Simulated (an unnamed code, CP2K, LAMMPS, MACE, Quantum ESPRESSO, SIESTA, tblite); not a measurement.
**Bulk modulus of amorphous 41Ga2O3-59SiO2 (mol %) (111 atoms) across programs**

How stiff is amorphous 41Ga2O3-59SiO2 (mol %) (111 atoms) under an even change of volume, and do other programs and learned potentials give the same pressure and slope as plane waves?

The results are calculated values.

### 1. The structure

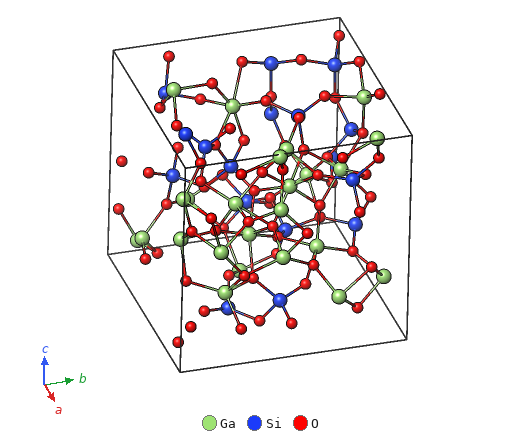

The cell (gallium green, silicon blue, oxygen red). Bonds to atoms that aren't drawn are left out. Some periodic images of atoms are drawn too.

The cell holds 111 atoms (24 Ga, 17 Si and 70 O), with edges of 10.84, 10.84 and 10.84 Å. Recipe: 111 atoms (24 Fe, 17 Si, 70 O) placed at random at 3.3 g/cm³, melted at 5000 K for 10 ps at fixed volume with the Morse and Coulomb pair potential with partial charges (Pedone, Malavasi, Menziani, Cormack and Segre, J. Phys. Chem. B 110, 11780 (2006)). Quenched from 5000 K to 300 K at 50 K/ps and fixed volume, held 10 ps at zero pressure, then minimised at fixed cell. Then Fe was replaced by Ga and the cell scaled by 1.005 (the potential has no terms for the new elements, so the cell is a start for a DFT relaxation). Then the atoms were relaxed with MACE MP-0b3 medium in the fixed cell.

Bonds by pair of elements; cutoffs follow the first minimum of g(r), held within bounds set by covalent radii, and pairs that aren't listed don't count as bonded:

```tsv
pair A-B	cutoff (Å)	bonds	mean length (Å)	spread (Å)	shortest (Å)	B about A	A about B
O-Ga	2.38	120	1.96	0.11	1.8	1.71	5
O-Si	2.08	68	1.64	0.035	1.58	0.971	4
```

### 2. The reference input

Quantum ESPRESSO 7.5: Kohn-Sham DFT, PBE, SSSP efficiency 1.3.0 pseudopotentials, plane waves. Its input, pw.in, for the unchanged cell:

```
&control
  calculation = 'scf'
  pseudo_dir = './pseudo'
  outdir = './tmp'
  disk_io = 'none'
  tprnfor = .true.
  tstress = .true.
/
&system
  ibrav = 0
  nat = 111
  ntyp = 3
  ecutwfc = 70
  ecutrho = 560
  nosym = .true.
  occupations = 'smearing'
  smearing = 'fd'
  degauss = 0.003675
/
&electrons
  conv_thr = 5.5e-07
  electron_maxstep = 100
  mixing_beta = 0.4
  mixing_mode = 'plain'
  diagonalization = 'david'
/
ATOMIC_SPECIES
Ga 69.723 Ga.upf
Si 28.085 Si.upf
O 15.999 O.upf
CELL_PARAMETERS angstrom
10.84082 0.00000 0.00000
0.00000 10.84082 0.00000
0.00000 0.00000 10.84082
ATOMIC_POSITIONS crystal
Ga 0.98416 0.42313 0.97775
Ga 0.66152 0.10099 0.44095
Ga 0.69409 0.32858 0.59665
Ga 0.79415 0.06291 0.71914
[... 105 atom lines left out ...]
O 0.59309 0.20504 0.66821
O 0.73926 0.15391 0.84882
K_POINTS gamma
```

```console
$ OMP_NUM_THREADS=1 mpirun -np 4 pw.x -in pw.in > output.txt
```

Elapsed: 14 min, on 4 MPI ranks of Arm Neoverse V1, shared host; peak memory 5.5 GiB.

It converged with an r.m.s. force component of 0.070 eV/Å and a pressure of 4.0 GPa.

### 3. Levels of theory

Every level solves the same cells as single points. CPU time is summed over a level's finished runs, on a host shared with the other runs, so it is rough; the force column is the median over cells of the r.m.s. difference of force components from the reference.

```
                level                      basis or training data  k-points  runs finished  CPU time  peak memory (GiB)  force difference (meV/Å)
              QE, PBE     plane waves, SSSP efficiency, 70/560 Ry         Γ         3 of 3     2.8 h                5.7                 reference
CP2K double zeta, PBE  DZVP-MOLOPT-SR, GTH-PBE potentials, 800 Ry         Γ         3 of 3         -                  -                        91
      SIESTA DZP, PBE    DZP orbitals, shift 0.01 Ry, mesh 500 Ry         Γ         3 of 3         -                  -                       176
      tblite GFN1-xTB  tight binding with its own dispersion term         Γ         3 of 3         -                  -                       362
   MACE MP-0b3 medium          trained on PBE(+U) plane-wave data         -         3 of 3         -                  -                        69
    MACE MPA-0 medium          trained on PBE(+U) plane-wave data         -         3 of 3         -                  -                        63
```

The reference's own r.m.s. force component runs from 70 to 74 meV/Å over these cells. MACE MP-0b3 medium relaxed the atoms, so in the cells that it relaxed its own forces are small, and its entry isn't an independent test there.

### 4. Pressure against volume

The cell is scaled evenly, and at each volume MACE MP-0b3 medium relaxes the atoms again before the single points. The unchanged volume is 11.478 Å³ an atom. Pressures in GPa:

```tsv
level	-3 %	0	+3 %
QE, PBE	7.29	4.04	1.50
CP2K double zeta, PBE	8.60	5.28	2.69
SIESTA DZP, PBE	10.53	7.16	4.54
tblite GFN1-xTB	10.79	7.72	5.28
MACE MP-0b3 medium	6.66	3.65	1.30
MACE MPA-0 medium	7.17	3.99	1.54
```

Energy less that of the unchanged cell at the same level, in meV an atom:

```tsv
level	-3 %	+3 %
QE, PBE	12.93	-7.06
CP2K double zeta, PBE	13.41	-7.01
SIESTA DZP, PBE	12.25	-5.53
tblite GFN1-xTB	24.70	-20.14
MACE MP-0b3 medium	10.97	-5.37
MACE MPA-0 medium	12.15	-6.29
```

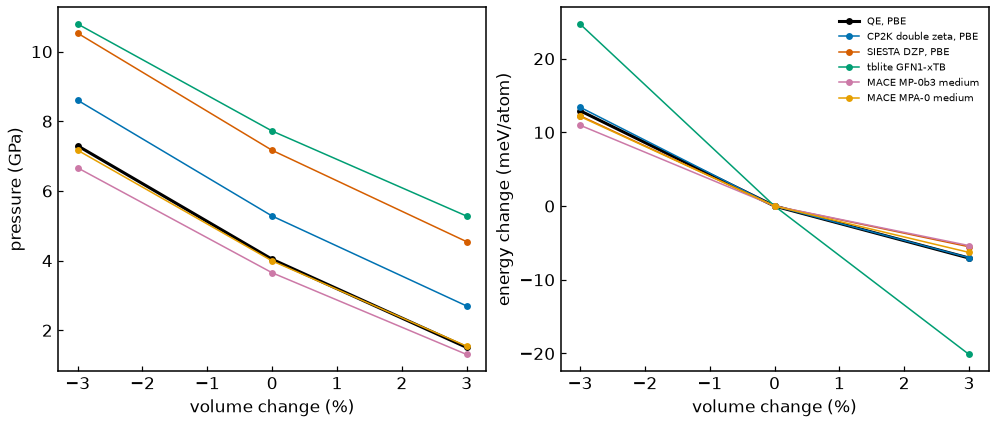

Pressure and energy against volume, by level.

### 5. Moduli

From the three volumes nearest the unchanged one: B from the slope of pressure against ln V and from the curvature of the energy, the pressure that the slope of the energy implies, and the volume change at which the printed pressure crosses zero (a dash if it doesn't within the range).

```tsv
level	B from pressures (GPa)	B from energies (GPa)	printed pressure (GPa)	pressure from energies (GPa)	zero pressure at (%)
QE, PBE	96.5	91.1	4.04	4.65	-
CP2K double zeta, PBE	98.5	99.3	5.28	4.75	-
SIESTA DZP, PBE	99.8	104.3	7.16	4.14	-
tblite GFN1-xTB	92.0	70.7	7.72	10.43	-
MACE MP-0b3 medium	89.3	86.9	3.65	3.80	-
MACE MPA-0 medium	93.8	90.9	3.99	4.29	-
```

As a check by hand on the reference: from -3 to +3 % the pressure falls by 5.79 GPa while ln V grows by 0.0600, a ratio of 96.5 GPa.

Gap between the highest filled and the lowest empty level on the runs' k-points, in eV:

```tsv
level	-3 %	0	+3 %
QE, PBE	2.42	2.21	2.03
CP2K double zeta, PBE	2.32	2.11	1.93
SIESTA DZP, PBE	2.31	2.10	1.91
```

### 6. Findings

The plane-wave reference (PBE) gives a bulk modulus of 96.5 GPa from its pressures, at a volume where its pressure is 4.04 GPa, and the pressure stays positive over the whole range. Other programs at PBE: CP2K double zeta, PBE 98.5 GPa (+2 %) and SIESTA DZP, PBE 99.8 GPa (+3 %); their pressures lie +1.24 to +3.13 GPa from the reference's. Learned potentials: MACE MP-0b3 medium 89.3 GPa (-7 %) and MACE MPA-0 medium 93.8 GPa (-3 %); their pressures lie -0.39 to -0.05 GPa from the reference's.

Tight binding: tblite GFN1-xTB 92.0 GPa (-5 %); its pressure lies +3.68 GPa from the reference's. The moduli are read at one volume but at unlike pressures, and a cell under tension is as a rule softer than one under compression. All slopes lie within 7 % of the reference's, while the pressures at one volume spread over 4.1 GPa, so the levels would settle at unlike volumes. Moduli from the energies run from 71 to 104 GPa and part from those from pressures by as much as -23 % (tblite GFN1-xTB); they rest on small differences of energy, and for levels other than MACE MP-0b3 medium they hold the work of leftover forces. Printed pressure and the slope of the energy part noticeably for SIESTA DZP, PBE; the atoms move along a path that isn't these levels' own, so their forces do work along it, and an error in the stress can't be told from that. The reference's gap falls as the cell grows, from 2.42 eV at -3 % to 2.03 eV at +3 %.

Caveats: The atoms follow MACE MP-0b3 medium, not each level's own minimum, so these moduli only approach relaxed ones and hang on that choice. Three points at finite strain give rough moduli, at the given volume rather than at zero pressure. Pressures at a fixed plane-wave cutoff or in a small atom-centred basis hold some basis error. The quench rate of 50 K/ps is many orders above laboratory rates, so the cell is likely richer in defects and strain than a real sample. The reference samples only Γ, in a cell whose shortest periodic width is 11 Å. The reference isn't exact: its cutoffs and mesh weren't converged further here. SIESTA's automatically made basis is far from complete, and its potentials were converted by us (checked for H, C, O, Si, Ge and Ca alone). Spin–orbit coupling is left out. Where levels are smeared, the DFT runs use Fermi–Dirac occupations at 580 K (0.05 eV), and energies are free energies.

[Logs are printed without paths, hosts, clocks, repeated set-up lines and the standing remarks that a program may print on its own settings, such as how far it seeks lower states.]

[Hosts, paths, dates, database ids (printed as entryN), source tags and the programs' standing remarks are cut or masked in the printed files.]
